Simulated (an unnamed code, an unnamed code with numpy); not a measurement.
# CuCl: photoexcited carriers and the lattice, part 3 of 3

Aim: how do the phonons, stress and gap of CuCl respond when electrons are lifted over the gap? The cell was relaxed beforehand at this level; its volume lies 9.6 % under that of the starting entry.

unnamed code; DFT LDA, scalar-relativistic, plane waves, PAW.

So far, highest frequency (cm⁻¹): step 4 (phonons, excited electrons 0 e/cell) 286. The relaxed cell has a = 5.208 Å (conventional setting).

**8. Phonons, excited electrons 0.08 e/cell**

input.yaml

```yaml
crystal:
  lattice:
    - [1.84125991, 1.0630517414, 3.0065193945]
    - [-1.84125991, 1.0630517414, 3.0065193945]
    - [0.0, -2.1261039727, 3.0065192212]
  atoms:
    - { symbol: Cu, position: [0.9914899884, 0.9914899884, 0.9914899884] }
    - { symbol: Cl, position: [0.2415100116, 0.2415100116, 0.2415100116] }
kpoints:
  mp_grid: { grid: [12, 12, 12] }
hamiltonian:
  xc: lda
scf:
  occupations: { method: fermi_dirac, width: 0.1, conduction_electrons: 0.08 }
  n_extra_bands: 8
output:
  eigenvalues: true
phonons:
  method: fd
  supercell: [2, 2, 2]
  temperatures: { t_max: 1000, t_step: 50 }
  qpath:
    path:
      - [[0.0, 0.0, 0.0], [0.5, 0.49997278, -2.722e-05], [0.62499319, 0.62495917, 0.24996598]]
      - [[0.74997959, 0.37493876, 0.37495917], [0.0, 0.0, 0.0], [0.49998639, 0.49995917, 0.49997278], [0.74998639, 0.49994556, 0.24995917], [0.5, 0.49997278, -2.722e-05]]
    npoints: 10
```

The run is started by

```sh
> dft run input.yaml --threads 4 --pin off --max-ram 8192MiB --backend cpu --events-out ev --progress --plain --runs-dir out
```

Numbers of over 12 decimals in the logs are rounded to 6 here.

The log of the run:

```text
[...]
Crystal: 2 atoms, lattice volume = 35.309 Å³
Basis set: ecut = 420 eV, 701 PW (Γ)
Bands: 22, of which v1, the nominal top of the filled ones, is band 13 counted from 1 (12 counted from 0)
Symmetry: 6 space group operations
k-points: 189 of 1728 (time reversal used)
[...]
k-point 31: bands = [... 9 lower, -60.1803, -60.1803, -60.1803, -60.1803, -60.1803, -60.1798, -60.1798, -60.1798, ... 159 higher]
[...]
ASR residual: 2.643e-5 → 0.000e0 eV/Å²; symmetrization residual: 7.707e-5 eV/Å²
  largest component of a force at the reference: 1.4e-4 eV/Å
  ASR residual per site (eV/Å²): 2.64e-5 1.45e-5
  Γ frequencies (cm⁻¹): 0.00 0.00 0.00 206.97 207.05 207.05
[...]
[key lines of the parts left out:]
SCF converged after 2 iterations
Free energy (F): -60803.512398 eV
Fermi energy:    9.497028 (holes 8.344712, electrons 10.649345) eV
```

Run time: 4.8 min. Hardware: 4 threads of Arm Neoverse V2, shared host; peak memory 3.4 GiB; 19 min of CPU time.

**9. Self-consistent run, excited carriers**

input.yaml, the sections that differ from step 8:

```yaml
scf:
  occupations: { method: fermi_dirac, width: 0.1, conduction_electrons: 0.2 }
  n_extra_bands: 8
output:
  forces: true
  stress: true
  eigenvalues: true
  populations: true
# crystal, kpoints, hamiltonian: as in step 8
# phonons: removed
```

The log of the run:

```text
[...]
Crystal: 2 atoms, lattice volume = 35.309 Å³
Basis set: ecut = 420 eV, 701 PW (Γ)
Bands: 22, of which v1, the nominal top of the filled ones, is band 13 counted from 1 (12 counted from 0)
Symmetry: 6 space group operations
[...]
k-points: 189 of 1728 (time reversal used)
[...]
k-point 1: bands = [... 9 lower, 6.1600, 7.9438, 8.1778, 8.1779, 9.5569, 14.9048, 15.1728, 15.1739, ... 5 higher]
  k-point 2: bands = [... 9 lower, 6.1508, 7.4860, 8.0496, 8.0496, 10.2668, 14.6308, 15.4301, 15.4309, ... 5 higher]
  k-point 188: bands = [... 9 lower, 6.2459, 6.3185, 7.4701, 7.4701, 11.4503, 15.5411, 15.5411, 15.7286, ... 5 higher]
--- Löwdin populations: 2 sites ---
  site symbol       q [e]
     0     Cu     18.4262
     1     Cl      7.3879
  spilling = 0.007150 (of n_electrons = 26.000000)
[key lines of the parts left out:]
SCF converged after 9 iterations
Free energy (F): -7600.100700 eV
Fermi energy:    9.607453 (holes 7.969295, electrons 11.245611) eV
P = ⅓ Tr σ = 3.1200 GPa (31.200 kbar)
```

It took 4.3 s on 4 threads; peak memory 0.43 GiB.

**10. Phonons, excited electrons 0.2 e/cell**

input.yaml, the sections that differ from step 9:

```yaml
output:
  eigenvalues: true
phonons:
  method: fd
  supercell: [2, 2, 2]
  temperatures: { t_max: 1000, t_step: 50 }
  qpath:
    path:
      - [[0.0, 0.0, 0.0], [0.5, 0.49997278, -2.722e-05], [0.62499319, 0.62495917, 0.24996598]]
      - [[0.74997959, 0.37493876, 0.37495917], [0.0, 0.0, 0.0], [0.49998639, 0.49995917, 0.49997278], [0.74998639, 0.49994556, 0.24995917], [0.5, 0.49997278, -2.722e-05]]
    npoints: 10
# crystal, kpoints, hamiltonian, scf: as in step 9
```

The log of the run:

```text
[...]
Crystal: 2 atoms, lattice volume = 35.309 Å³
Basis set: ecut = 420 eV, 701 PW (Γ)
Bands: 22, of which v1, the nominal top of the filled ones, is band 13 counted from 1 (12 counted from 0)
Symmetry: 6 space group operations
k-points: 189 of 1728 (time reversal used)
[...]
k-point 31: bands = [... 9 lower, -60.5056, -60.5056, -60.5056, -60.5056, -60.5056, -60.5052, -60.5052, -60.5051, ... 159 higher]
[...]
ASR residual: 3.043e-5 → 0.000e0 eV/Å²; symmetrization residual: 9.425e-5 eV/Å²
  largest component of a force at the reference: 2.3e-4 eV/Å
  ASR residual per site (eV/Å²): 3.04e-5 5.85e-7
  Γ frequencies (cm⁻¹): 0.00 0.00 0.00 224.80 224.89 224.89
[...]
[key lines of the parts left out:]
SCF converged after 2 iterations
Free energy (F): -60800.805604 eV
Fermi energy:    9.607466 (holes 7.969322, electrons 11.245610) eV
```

The job ended after 5 min (4 threads; peak memory 3.4 GiB; 20 min of CPU time).

**11. The series**

This step: DFT LDA, scalar-relativistic, plane waves, PAW (unnamed code with numpy post-processing).

At the cell of the ground state; adiabatic phonons, no LO-TO term. Series, by row:

```tsv
x electrons a cell held in the conduction bands (e/cell)	carriers (cm^-3)	pressure change (GPa)	gap between the band sets (eV)	Fermi level - valence top (eV)	largest force component (eV/Å)	highest Γ mode (cm⁻¹)	lowest optical Γ mode (cm⁻¹)	lowest mode off Γ (cm⁻¹)
0	0	0.005	0.6326	-	1.00e-4	190	189.9	36.4
0.02	5.66e20	0.266	0.6628	-	1.00e-4	195	194.9	37.4
0.08	2.27e21	1.178	0.7565	-	1.00e-4	207.1	207	38.6
0.2	5.66e21	3.12	0.9418	-	2.00e-4	224.9	224.8	36.8
```

The frequency by x electrons a cell held in the conduction bands:

```tsv
x electrons a cell held in the conduction bands (e/cell)	highest Γ mode (cm⁻¹)	lowest optical Γ mode (cm⁻¹)	lowest mode off Γ (cm⁻¹)
0.0000	190	190	36.4
0.0200	195	195	37.4
0.0800	207	207	38.6
0.2000	225	225	36.8
```

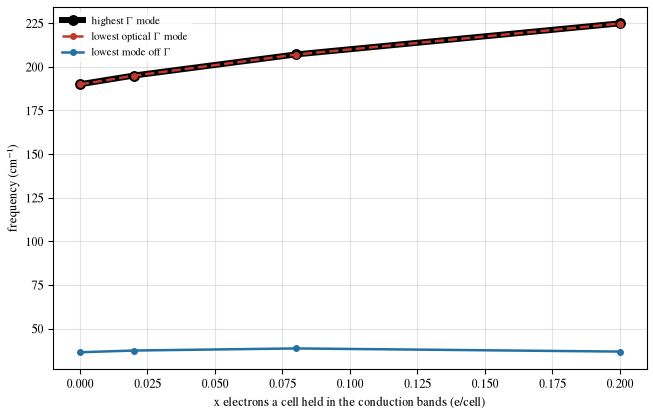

Frequency against x electrons a cell held in the conduction bands.

**12. Summary of results**

- x electrons a cell held in the conduction bands (e/cell), first and last: 0 and 0.2
- carriers (cm^-3), first and last: 0 and 5.66e21
- pressure change (GPa), first and last: 0.005 and 3.12
- gap between the band sets (eV), first and last: 0.6326 and 0.9418
- largest force component (eV/Å), first and last: 1.00e-4 and 2.00e-4
- highest Γ mode (cm⁻¹), first and last: 190 and 224.9
- lowest optical Γ mode (cm⁻¹), first and last: 189.9 and 224.8
- lowest mode off Γ (cm⁻¹), first and last: 36.4 and 36.8

What this shows: With 0.2 excited electrons a cell the highest zone-centre frequency rises by 18.4 %. The highest zone-centre frequency goes from 190 to 225 cm⁻¹ at the last point. The lowest frequency off the zone centre on the q-mesh stays near 36 cm⁻¹. At the last point the carriers raise the mean pressure on the clamped cell by 3.1 GPa. Frequencies are ranked by size, not followed by pattern, so where modes cross a single mode can soften far more than these figures show. The ions stay at their ground-state places. The gap column is the Kohn–Sham value and leaves out the change in screened exchange among the carriers. Electrons and holes keep separate Fermi levels, as after a light pulse and before recombination. If the crystal is layered, the relaxed spacing and all that follows from it lack the dispersion forces that bind the layers. The relaxation ended in space group F-43m.

[Launcher and loader lines and one remark on files are left out of these logs.]

[Logs are printed without paths, hosts, clocks, repeated set-up lines and the standing remarks that a program may print on its own settings, such as how far it seeks lower states.]

[Hosts, paths, dates, database ids (printed as entryN), source tags and the programs' standing remarks are cut or masked in the printed files.]
